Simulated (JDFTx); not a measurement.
# Phonon bands calculation of Li

The run: phonon bands calculation of Li (Im-3m, 1 atom in the cell). Method and program: Kohn-Sham DFT of a periodic cell, PBE, PseudoDojo-SR-PBE-0.5-standard, no spin polarisation (JDFTx 1.7.0 (patched build)).

The structure derives from an entry of the Crystallography Open Database.

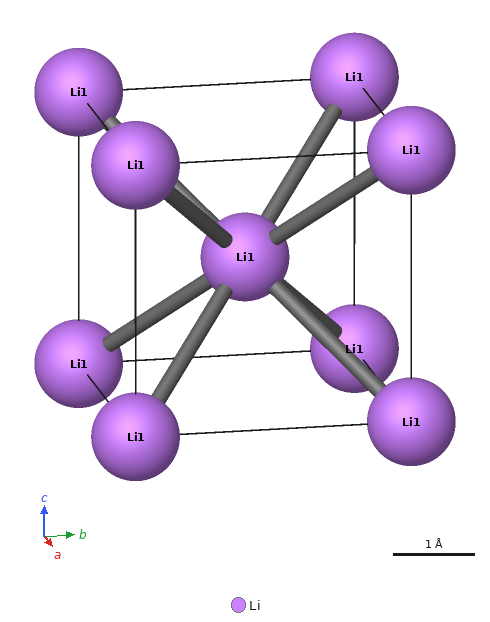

Fig. 1: The input geometry (ball-and-stick view of the cell 2 times as large as that of the calculation, set on its symmetry axes, seen slightly off an axis; atoms are numbered from 1 in the order of the input).

Input file
```
lattice \
   -3.3158079446     3.3158079446     3.3158079446 \
    3.3158079446    -3.3158079446     3.3158079446 \
    3.3158079446     3.3158079446    -3.3158079446
coords-type Lattice
ion Li     0.0000000000     0.0000000000     0.0000000000 1

ion-species pseudo/Li.upf
elec-cutoff 37
elec-ex-corr gga-PBE
kpoint-folding 12 12 12
elec-smearing Fermi 0.0018374661
elec-n-bands 6
electronic-SCF nIterations 100 energyDiffThreshold 1e-09
electronic-minimize nIterations 30 energyDiffThreshold 1e-7
forces-output-coords Cartesian

dump-name phonon.$VAR
initial-state run.$VAR
dump-only
phonon supercell 2 2 2 dr 0.1 saveHsub no T 800
```

Machine: 1 thread of Arm Neoverse V2, 24 GiB of memory available, shared host.

Launched with:
```bash
phonon -c 1 -i phonon.in -o phonon.out
```

The program's output
```
*************** JDFTx 1.7.0 (patched build) ***************

Input parsed successfully to the following command list (including defaults):
[... the input with its defaults ...]

---------- Setting up symmetries ----------

Found 48 point-group symmetries of the bravais lattice
Found 48 space-group symmetries with basis
Applied RMS atom displacement 0 bohrs to make symmetries exact.

---------- Initializing the Grid ----------
R =
[     -3.31581      3.31581      3.31581  ]
[      3.31581     -3.31581      3.31581  ]
[      3.31581      3.31581     -3.31581  ]
unit cell volume = 145.824
G =
[ -2.22134e-17   0.947459   0.947459  ]
[   0.947459 -2.22134e-17   0.947459  ]
[   0.947459   0.947459 -2.22134e-17  ]
Minimum fftbox size, Smin = [  32  32  32  ]
Chosen fftbox size, S = [  32  32  32  ]

---------- Exchange Correlation functional ----------
Initalized PBE GGA exchange.
Initalized PBE GGA correlation.

---------- Setting up pseudopotentials ----------
Width of ionic core gaussian charges (only for fluid interactions / plotting) set to 0

Reading pseudopotential file 'pseudo/Li.upf':
  'Li' pseudopotential, 'PBE' functional
  Generated using ONCVPSP code by D. R. Hamann
  3 valence electrons, 2 orbitals, 4 projectors, 1001 radial grid points, with lMax = 1
    1S    l: 0   occupation:  2.0   eigenvalue: -1.905623
    2S    l: 0   occupation:  1.0   eigenvalue: -0.105624
  Core radius for overlap checks: 1.34 bohrs.

Initialized 1 species with 1 total atoms.

Folded 1 k-points by 12x12x12 to 1728 k-points.

---------- Setting up k-points, bands, fillings ----------
Reduced to 72 k-points under symmetry.
Computing the number of bands and number of electrons
Reading initial fillings from 'run.fillings'.
nElectrons:   3.000000   nBands: 6   nStates: 72

----- Setting up reduced wavefunction bases (one per k-point) -----
average nbasis = 1568.005 , ideal nbasis = 1567.562

---------- Setting up ewald sum ----------
Optimum gaussian width for ewald sums = 2.070319 bohr.
Real space sum over 2197 unit cells with max indices [  6  6  6  ]
Reciprocal space sum over 2197 terms with max indices [  6  6  6  ]

---------- Allocating electronic variables ----------
Reading eigenvalues from 'run.eigenvals'.
Initializing wave functions:  reading from 'run.wfns'

----- Initializing Supercell corresponding to k-point mesh -----
Lattice vector linear combinations in supercell:
[  12   0   0  ]
[   0  12   0  ]
[   0   0  12  ]
Supercell lattice vectors:
[  -39.7897  39.7897  39.7897  ]
[  39.7897  -39.7897  39.7897  ]
[  39.7897  39.7897  -39.7897  ]

----------- Energy evaluation at fixed state -------------
# Energy components:
   Eewald =       -2.4694660843458984
       EH =        1.8179629449182126
     Eloc =       -5.4449569553802482
      Enl =       -4.6461742601843499
      Exc =       -1.6649464807188017
       KE =        5.2037625791629916
-------------------------------------
     Etot =       -7.2038182565480939
       TS =        0.0002105482387166
-------------------------------------
        F =       -7.2040288047868106

Fcut=1e-08 reduced nBands from 6 to 3 per unit cell.

------- Configuring supercell and perturbation modes -------

---------- Setting up symmetries ----------

Found 48 point-group symmetries of the bravais lattice
Found 48 space-group symmetries with basis (with translations restricted to unit cells)
Applied RMS atom displacement 0 bohrs to make symmetries exact.

Finding maximally-symmetric orthogonal basis for displacements:
 [ +0.000000 +0.000000 +1.000000 ] |Stabilizer|: 8
 [ +0.000000 +1.000000 +0.000000 ] |Stabilizer|: 8
 [ -1.000000 +0.000000 +0.000000 ] |Stabilizer|: 8

6 signed perturbations of the unit cell reduced to 1 under symmetries:
Li 0  [ +0.000000 +0.000000 +1.000000 ] 3.000000

Calculating unitary rotations of unit cell states under symmetries:
	Matrix elements valid for E < +0.711726 (Emax = +0.858158) due to incomplete degenerate subspaces.
	RMS unitarity error in valid subspaces: 4.081712e-06

########### Perturbed supercell calculation 1 of 1 #############

---------- Setting up symmetries ----------

Found 48 point-group symmetries of the bravais lattice
Found 8 space-group symmetries with basis
Applied RMS atom displacement 8.22414e-19 bohrs to make symmetries exact.

---------- Initializing the Grid ----------
R =
[     -6.63162      6.63162      6.63162  ]
[      6.63162     -6.63162      6.63162  ]
[      6.63162      6.63162     -6.63162  ]
unit cell volume = 1166.59
G =
[ -1.11067e-17    0.47373    0.47373  ]
[    0.47373 -1.11067e-17    0.47373  ]
[    0.47373    0.47373 -1.11067e-17  ]
Minimum fftbox size, Smin = [  64  64  64  ]
Chosen fftbox size, S = [  64  64  64  ]

---------- Exchange Correlation functional ----------
Initalized PBE GGA exchange.
Initalized PBE GGA correlation.

---------- Setting up pseudopotentials ----------
Width of ionic core gaussian charges (only for fluid interactions / plotting) set to 0

Reading pseudopotential file 'pseudo/Li.upf':
  'Li' pseudopotential, 'PBE' functional
  Generated using ONCVPSP code by D. R. Hamann
  3 valence electrons, 2 orbitals, 4 projectors, 1001 radial grid points, with lMax = 1
    1S    l: 0   occupation:  2.0   eigenvalue: -1.905623
    2S    l: 0   occupation:  1.0   eigenvalue: -0.105624
  Core radius for overlap checks: 1.34 bohrs.

Initialized 1 species with 8 total atoms.

Folded 1 k-points by 6x6x6 to 216 k-points.

---------- Setting up k-points, bands, fillings ----------
Adding inversion symmetry to k-mesh for non-inversion-symmetric unit cell.
Reduced to 30 k-points under symmetry.
Computing the number of bands and number of electrons
Calculating initial fillings.
nElectrons:  24.000000   nBands: 24   nStates: 30

----- Setting up reduced wavefunction bases (one per k-point) -----
average nbasis = 12544.042 , ideal nbasis = 12540.495

---------- Setting up ewald sum ----------
Optimum gaussian width for ewald sums = 2.927873 bohr.
Real space sum over 729 unit cells with max indices [  4  4  4  ]
Reciprocal space sum over 3375 terms with max indices [  7  7  7  ]

---------- Allocating electronic variables ----------
Skipped wave function initialization.

-------- Electronic minimization -----------
Will mix electronic density at each iteration.
	FillingsUpdate:  mu: +0.027139183  nElectrons: 24.000000
SCF: Cycle:  0   F: -57.625510110757745   dF: -1.665e-01   |Residual|: 2.782e-01   |deigs|: 3.568e-02
	FillingsUpdate:  mu: +0.027325566  nElectrons: 24.000000
SCF: Cycle:  1   F: -57.630322017911141   dF: -4.812e-03   |Residual|: 1.480e-01   |deigs|: 4.166e-03
	FillingsUpdate:  mu: +0.027424140  nElectrons: 24.000000
SCF: Cycle:  2   F: -57.632136601430432   dF: -1.815e-03   |Residual|: 1.752e-02   |deigs|: 1.981e-03
	FillingsUpdate:  mu: +0.027419080  nElectrons: 24.000000
SCF: Cycle:  3   F: -57.632173736621553   dF: -3.714e-05   |Residual|: 2.904e-03   |deigs|: 2.148e-03
	FillingsUpdate:  mu: +0.027418052  nElectrons: 24.000000
SCF: Cycle:  4   F: -57.632175842164770   dF: -2.106e-06   |Residual|: 1.676e-03   |deigs|: 4.838e-04
	FillingsUpdate:  mu: +0.027418375  nElectrons: 24.000000
SCF: Cycle:  5   F: -57.632176064643517   dF: -2.225e-07   |Residual|: 2.971e-04   |deigs|: 2.854e-04
	FillingsUpdate:  mu: +0.027418280  nElectrons: 24.000000
SCF: Cycle:  6   F: -57.632176083749073   dF: -1.911e-08   |Residual|: 1.526e-04   |deigs|: 1.331e-04
	FillingsUpdate:  mu: +0.027418271  nElectrons: 24.000000
SCF: Cycle:  7   F: -57.632176085871706   dF: -2.123e-09   |Residual|: 8.757e-05   |deigs|: 7.652e-05
	FillingsUpdate:  mu: +0.027418263  nElectrons: 24.000000
SCF: Cycle:  8   F: -57.632176086178788   dF: -3.071e-10   |Residual|: 3.162e-06   |deigs|: 4.728e-05
	FillingsUpdate:  mu: +0.027418261  nElectrons: 24.000000
SCF: Cycle:  9   F: -57.632176086208482   dF: -2.969e-11   |Residual|: 2.716e-06   |deigs|: 6.798e-05
SCF: Converged (|Delta E|<1.000000e-09 for 2 iters).

Setting wave functions to eigenvectors of Hamiltonian
Energy change: 6.79401e-06 / unit cell
RMS force: 0.000301856

Applied translational invariance (net force) relative correction: 0.00219699

Refining force matrix in reciprocal space:
	Corrected hermiticity relative error: 1.16686e-16
	Corrected translational invariance relative error: 8.83869e-17

Finalizing force matrix in real space:
	Corrected gamma-point derivative relative error: 1.11551e-17
	Hermiticity relative error: 7.34833e-18
	Translational invariance relative error: 2.4156e-17

Phonon free energy components (per unit cell) at T = 800 K:
	ZPE:          0.001288
	Evib:         0.007684
	TSvib:        0.016703
	Avib:        -0.009018

Done!
```

Summary

```json
{"quantity": "outcome", "value": "converged"}
{"quantity": "space group (tolerance 0.01 Å)", "value": "Im-3m (229)"}
{"quantity": "wall time", "value": "2.4 min"}
{"quantity": "peak memory", "value": "0.37 GiB"}
```

Points of doubt noted for this run: small supercell.
